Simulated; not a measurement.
**Run report: YbIn2Ni, single-point calculation**

The run: single-point calculation of YbIn2Ni (Cmcm, 8 atoms in the cell). Method and program: DFT, PBEsol, plane waves, PAW, no spin polarisation.

The structure derives from an entry of the Crystallography Open Database. Figures and captions count atoms from 1; the log counts them from 0 in places.

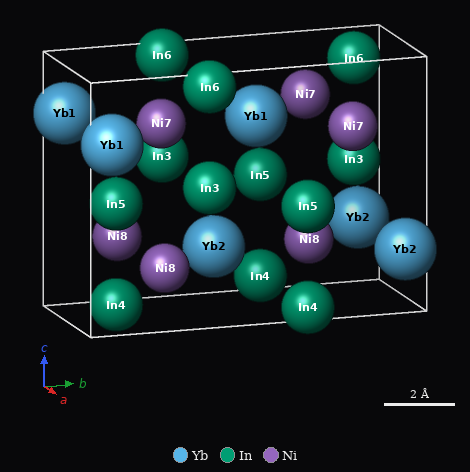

*The structure (spheres-only view of the cell 2 times as large as that of the calculation, set on its symmetry axes, seen slightly off an axis; atoms are numbered from 1 in the order of the input). An atom can appear more than once, as a periodic image.*

The input:
```yaml
crystal:
  lattice:
    - [2.1012147767, -5.1074031273, 0.0]
    - [2.1012147767, 5.1074031273, 0.0]
    - [0.0, 0.0, 7.5234419674]
  atoms:
    - { symbol: Yb, position: [0.9369147806, 0.0630852194, 0.75] }
    - { symbol: Yb, position: [0.0630852194, 0.9369147806, 0.25] }
    - { symbol: In, position: [0.6464289313, 0.3535710687, 0.5514926372] }
    - { symbol: In, position: [0.3535710687, 0.6464289313, 0.0514926372] }
    - { symbol: In, position: [0.3535710687, 0.6464289313, 0.4485073628] }
    - { symbol: In, position: [0.6464289313, 0.3535710687, 0.9485073628] }
    - { symbol: Ni, position: [0.2198070845, 0.7801929155, 0.75] }
    - { symbol: Ni, position: [0.7801929155, 0.2198070845, 0.25] }
basis:
  ecutwfc: 420
  ecutrho_ratio: 4
kpoints:
  mp_grid: { grid: [8, 8, 4] }
hamiltonian:
  xc: pbesol
scf:
  occupations: { method: gaussian, width: 0.05 }
output:
  forces: true
  eigenvalues: true
  stress: true
```

Hardware: 8 threads of AMD EPYC (Zen 5), 32 GiB of memory available, shared host.

Command:
```bash
dft run input.yaml --threads 8 --pin off --max-ram 14336MiB --backend cpu --events-out ev --progress --plain --runs-dir out
```

What the program printed:
```
Engine: dft, x86_64-unknown-linux-gnu
Pseudopotentials: kind: paw
Pseudopotential: Yb, paw, valence charge 24, recommended cutoff 420 eV (normal), Yb.paw
Pseudopotential: In, paw, valence charge 13, recommended cutoff 420 eV (normal), In.paw
Pseudopotential: Ni, paw, valence charge 18, recommended cutoff 420 eV (normal), Ni.paw
Functional definition: PBEsol
  exchange = pbesol_x
  correlation = pbesol_c
Crystal: 8 atoms, lattice volume = 161.479 Å³
Basis set: ecut = 420 eV, 3147 PW (Γ), exchange–correlation on 80×80×108 points (8 copies of the dense FFT grid, shifted against one another)
Bands: 82, of which v1, the nominal top of the filled ones, is band 68 counted from 1 (67 counted from 0)
Symmetry: 8 space group operations
Space group: Cmcm (ITA 63), of the structure as read, at distance tolerance 5.4e-5 Å
k-points: 63 of 256
Non-local potential: Yb, projectors of the file, l = 0: 3, l = 1: 2, l = 2: 2, l = 3: 3
Non-local potential: In, projectors of the file, l = 0: 2, l = 1: 2, l = 2: 2, l = 3: 2
Non-local potential: Ni, projectors of the file, l = 0: 3, l = 1: 2, l = 2: 3, l = 3: 1
PAW form: soft (Blöchl's): semilocal exchange-correlation on the pseudo side does not see the compensation charge
PAW frozen core: Yb, regenerated for the run's functional, and the local potential with it (the file was generated under x = pbe(κ = 0.804, μ = 0.2195149727645171), c = pbe(β = 0.06672455060314922))
PAW frozen core: In, regenerated for the run's functional, and the local potential with it (the file was generated under x = pbe(κ = 0.804, μ = 0.2195149727645171), c = pbe(β = 0.06672455060314922))
PAW frozen core: Ni, regenerated for the run's functional, and the local potential with it (the file was generated under x = pbe(κ = 0.804, μ = 0.2195149727645171), c = pbe(β = 0.06672455060314922))
PAW one-centre angular grid: Yb, 590 points (default); XC on 64 Gauss nodes
PAW one-centre angular grid: In, 590 points (default); XC on 64 Gauss nodes
PAW one-centre angular grid: Ni, 590 points (default); XC on 64 Gauss nodes
Initial density: superposition of atomic densities (neutral atoms: chi_scale 0, normalization atom), corrected by the library's trained network
Initial wavefunctions: pseudopotential atomic-orbital guess
Functional: x = pbesol(κ = 0.804, μ = 0.12345679012345678), c = pbesol(β = 0.046)
SCF iter   1: F=—  HF=-61068.069000 eV  |F-HF|=—  |Δ(HF+E_count)|=         —  Δρ=1.95e-2  dr2=5.37e-1  ethr=1.77e-3  ⟨swp⟩=6.1  Hψ=22138  notcnv=0  defer=76
preconditioner: auto → Kerker (q_TF=auto, 2.651 Å⁻¹)  [metal: Δε(μ)=0.025 eV  Ē_g=11.644 eV  σ=0.050 eV  W_gap=0.27  n_scr=54 (ndim 8)  ℏωp=31.5 eV  f_vac=0.000  D(μ)=6.19/eV (n_scr^D=54)]
SCF iter   2: F=—  HF=-61068.035297 eV  |F-HF|=—  |Δ(HF+E_count)|=   3.37e-2  Δρ=6.97e-3  dr2=8.54e-2  ethr=3.95e-4  ⟨swp⟩=2.1  Hψ=9690  notcnv=0  defer=464
SCF iter   3: F=—  HF=-61068.029291 eV  |F-HF|=—  |Δ(HF+E_count)|=   6.01e-3  Δρ=1.49e-3  dr2=6.31e-3  ethr=6.28e-5  ⟨swp⟩=1.6  Hψ=5167  notcnv=0  defer=476
SCF iter   4: F=—  HF=-61068.028766 eV  |F-HF|=—  |Δ(HF+E_count)|=   5.25e-4  Δρ=5.06e-4  dr2=2.98e-4  ethr=4.64e-6  ⟨swp⟩=2.0  Hψ=8369  notcnv=0  defer=476
SCF iter   5: F=—  HF=-61068.028780 eV  |F-HF|=—  |Δ(HF+E_count)|=   1.40e-5  Δρ=2.03e-4  dr2=8.72e-5  ethr=2.19e-7  ⟨swp⟩=2.0  Hψ=8785  notcnv=0  defer=476
SCF iter   6: F=—  HF=-61068.028924 eV  |F-HF|=—  |Δ(HF+E_count)|=   1.44e-4  Δρ=1.42e-4  dr2=2.98e-5  ethr=6.41e-8  ⟨swp⟩=2.0  Hψ=8655  notcnv=0  defer=476
SCF iter   7: F=—  HF=-61068.028915 eV  |F-HF|=—  |Δ(HF+E_count)|=   9.14e-6  Δρ=6.11e-5  dr2=7.19e-6  ethr=2.19e-8  ⟨swp⟩=2.0  Hψ=8456  notcnv=0  defer=476
SCF iter   8: F=—  HF=-61068.028915 eV  |F-HF|=—  |Δ(HF+E_count)|=   4.10e-7  Δρ=1.66e-5  dr2=4.29e-7  ethr=5.29e-9  ⟨swp⟩=2.0  Hψ=8678  notcnv=0  defer=476
SCF iter   9: F=—  HF=-61068.028915 eV  |F-HF|=—  |Δ(HF+E_count)|=   6.07e-8  Δρ=6.79e-6  dr2=5.04e-8  ethr=7.35e-11  ⟨swp⟩=12.1  Hψ=32358  notcnv=0
SCF iter  10: F=-61068.028915 eV  HF=-61068.028915 eV  |F-HF|=7.83e-9  |Δ(HF+E_count)|=   2.16e-8  Δρ=2.67e-6  dr2=1.28e-8  ethr=3.71e-11  ⟨swp⟩=5.0  Hψ=20674  notcnv=0
SCF 1 converged in 10 iterations: F = -61068.028915 eV  dr2 = 1.28e-8
  greatest PAW one-centre occupation: 1.001 electrons in one spin orbital (limit 2), on the Ni atom at site 7 (counted from 0), in its partial waves of l = 1
```

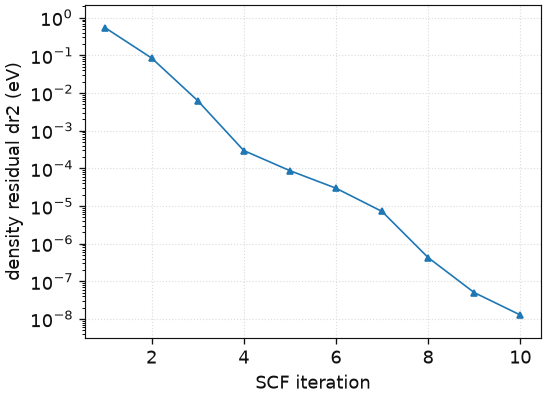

*Convergence of the self-consistent field: density residual dr2 against the SCF iteration.*

The residual falls at every step.

```
SCF converged after 10 iterations
Free energy (F): -61068.028915 eV
Harris-Foulkes:  -61068.028915 eV  (|F-HF|=7.83e-9)
Internal energy: -61068.020142 eV  (E = F + TS)
E sigma→0 (E₀):  -61068.024528 eV
Entropy (-TS):   -0.008773 eV (-1.097 meV/atom)
Fermi energy:    13.952233 eV
--- Per-component energies (eV) ---
  E_band       = -437.855550
  E_kinetic    = 2268.573847
  E_local      = -23956.152384  (includes V_loc(G=0)·N_el)
  E_nonlocal   = 3848.630143
  E_hartree    = 10234.623114
  E_xc         = -1355.371128
  E_vxc        = -1034.867063  (∫ρ·V_xc dr)
  E_paw        = -34000.082847  (= ΣΔE_a)
  E_vpaw       = -2033.292525  (= ΣTr[D̂ρ^β])
  E_aug_tail   = 0.001059  (compensation charges beyond the density's cutoff)
  E_ewald      = -18111.838521
  E_core_change = 3.596576  (= ΣΔE_core)
  E_smearing   = -0.008773  (= −TS)
  E_closure    = 0.000000  (closes the sum)
  Σ components = -61068.028915   (vs F -61068.028915, Δ=0.00e0)
--- Forces (eV/Å), atoms counted from 1 ---
  atom   1  Yb     0.00000000    -0.00427858     0.00000000
  atom   2  Yb     0.00000000     0.00427858     0.00000000
  atom   3  In     0.00000000     0.00003167     0.00179217
  atom   4  In     0.00000000    -0.00003167     0.00179217
  atom   5  In     0.00000000    -0.00003167    -0.00179217
  atom   6  In     0.00000000     0.00003167    -0.00179217
  atom   7  Ni     0.00000000     0.00138627     0.00000000
  atom   8  Ni     0.00000000    -0.00138627     0.00000000
  max |Σ_I F_I| component: 4.16e-17 eV/Å
--- Stress (GPa, compression-positive) ---
       -0.017940       0.000000       0.000000
        0.000000       0.005391       0.000000
        0.000000       0.000000       0.003874
  P = ⅓ Tr σ = -0.0029 GPa (-0.029 kbar)
--- Band table (eV; the first three rows and the last of 63) ---
  k-point 0: bands = ["-88.5452", "-88.5452", "-49.1449", "-49.1449", "-49.0889", "-49.0889", "-49.0822", "-49.0822", "-37.3644", "-37.3623", "-9.8136", "-9.7231", "-9.7051", "-9.6958", "-9.6921", "-9.6921", "-0.5602", "-0.5503", "-0.5109", "-0.4760", "-0.4541", "-0.4486", "-0.4170", "-0.4093", "-0.3525", "-0.3388", "-0.3118", "-0.3067", "-0.2454", "-0.2229", "-0.2141", "-0.1753", "-0.1374", "-0.1290", "-0.0778", "-0.0577", "4.5279", "7.1282", "7.7664", "10.7689", "11.1069", "11.2120", "11.6399", "11.8338", "11.9507", "12.2550", "12.3805", "12.4030", "12.4457", "12.6105", "12.7177", "13.0574", "13.3659", "13.6025", "13.6232", "13.6254", "13.6276", "13.6502", "13.6731", "13.6813", "13.6832", "13.6878", "13.6915", "13.7060", "13.7483", "13.7530", "13.8679", "14.1837", "14.4839", "15.3106", "15.4360", "15.5825", "15.6450", "16.3263", "17.1501", "17.1982", "17.4603", "18.5604", "18.7378", "18.8529", "19.3565", "19.6586"]
  k-point 1: bands = ["-88.5452", "-88.5452", "-49.1449", "-49.1449", "-49.0889", "-49.0889", "-49.0822", "-49.0822", "-37.3641", "-37.3626", "-9.8017", "-9.7393", "-9.7038", "-9.6971", "-9.6909", "-9.6893", "-0.5447", "-0.5342", "-0.5086", "-0.4878", "-0.4614", "-0.4391", "-0.4355", "-0.4026", "-0.3751", "-0.3636", "-0.3011", "-0.2670", "-0.2635", "-0.2009", "-0.1991", "-0.1901", "-0.1337", "-0.1243", "-0.0845", "-0.0796", "4.7205", "6.1936", "8.8664", "10.6891", "11.1044", "11.1805", "11.6474", "11.8824", "12.0710", "12.2434", "12.2793", "12.3808", "12.4131", "12.5154", "12.6772", "13.1073", "13.2950", "13.5723", "13.6274", "13.6351", "13.6355", "13.6534", "13.6690", "13.6807", "13.6851", "13.6883", "13.6968", "13.7085", "13.7395", "13.7544", "13.7987", "13.8293", "14.4996", "14.9292", "15.2537", "15.7562", "15.9018", "16.5732", "17.4130", "17.5527", "17.7989", "17.9465", "18.6170", "19.2840", "19.3114", "20.1142"]
  k-point 2: bands = ["-88.5452", "-88.5452", "-49.1449", "-49.1449", "-49.0889", "-49.0889", "-49.0822", "-49.0822", "-37.3634", "-37.3634", "-9.7719", "-9.7719", "-9.7005", "-9.7005", "-9.6888", "-9.6888", "-0.5148", "-0.5148", "-0.5011", "-0.5011", "-0.4733", "-0.4733", "-0.4124", "-0.4124", "-0.3844", "-0.3844", "-0.2832", "-0.2832", "-0.2223", "-0.2223", "-0.1804", "-0.1804", "-0.1245", "-0.1245", "-0.1023", "-0.1023", "5.2882", "5.2882", "10.0875", "10.0875", "11.1023", "11.1023", "11.9299", "11.9299", "12.0277", "12.0277", "12.3423", "12.3423", "12.4476", "12.4476", "12.7857", "12.7857", "13.4362", "13.4362", "13.6492", "13.6492", "13.6560", "13.6560", "13.6763", "13.6763", "13.6872", "13.6872", "13.6894", "13.6894", "13.7203", "13.7203", "13.7965", "13.7965", "14.2070", "14.2070", "15.6098", "15.6098", "16.7361", "16.7361", "17.8497", "17.8497", "18.0065", "18.0065", "18.6312", "18.6312", "19.1072", "19.1072"]
  k-point 62: bands = ["-88.5452", "-88.5452", "-49.1449", "-49.1449", "-49.0889", "-49.0889", "-49.0822", "-49.0822", "-37.3633", "-37.3633", "-9.7725", "-9.7725", "-9.7001", "-9.7001", "-9.6946", "-9.6946", "-0.5759", "-0.5759", "-0.5711", "-0.5711", "-0.5104", "-0.5104", "-0.4551", "-0.4551", "-0.4030", "-0.4030", "-0.2223", "-0.2223", "-0.2209", "-0.2209", "-0.1275", "-0.1275", "-0.0673", "-0.0673", "-0.0316", "-0.0316", "6.2996", "6.2996", "7.7042", "7.7042", "11.3115", "11.3115", "11.9103", "11.9103", "12.1000", "12.1000", "12.2198", "12.2198", "12.2540", "12.2540", "13.1481", "13.1481", "13.5717", "13.5717", "13.5928", "13.5928", "13.6313", "13.6313", "13.6489", "13.6489", "13.6843", "13.6843", "13.6854", "13.6854", "13.7350", "13.7350", "14.3322", "14.3322", "14.4869", "14.4869", "15.9921", "15.9921", "17.6114", "17.6114", "17.6815", "17.6815", "18.4966", "18.4966", "18.8831", "18.8831", "19.2893", "19.2893"]
```

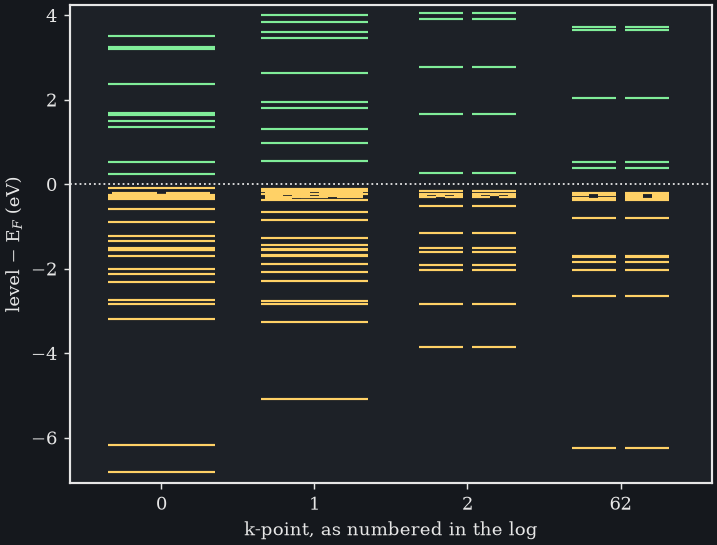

*Kohn–Sham levels near the Fermi level (dotted) at the few k-points that the log prints; levels within 0.02 eV of each other stand side by side.*

The system is metallic on the full mesh.

Summary:

| quantity | value |
| --- | --- |
| outcome | converged |
| space group (tolerance 0.01 Å) | Cmcm (63) |
| electrons treated | 136 |
| free energy | −61068.0289 eV |
| Fermi energy | 13.952 eV |
| gap on the k-point mesh | none (metallic) |
| pressure | 0.00 GPa |
| largest force (length of the vector) | 0.004 eV/Å |
| wall time | 2.9 s (CPU time 21 s) |
| peak memory | 1.3 GiB |

Settings chosen away from the usual ones: basis.ecutrho_ratio set to 4. The run has no spin polarisation, so a magnetic state may lie lower.
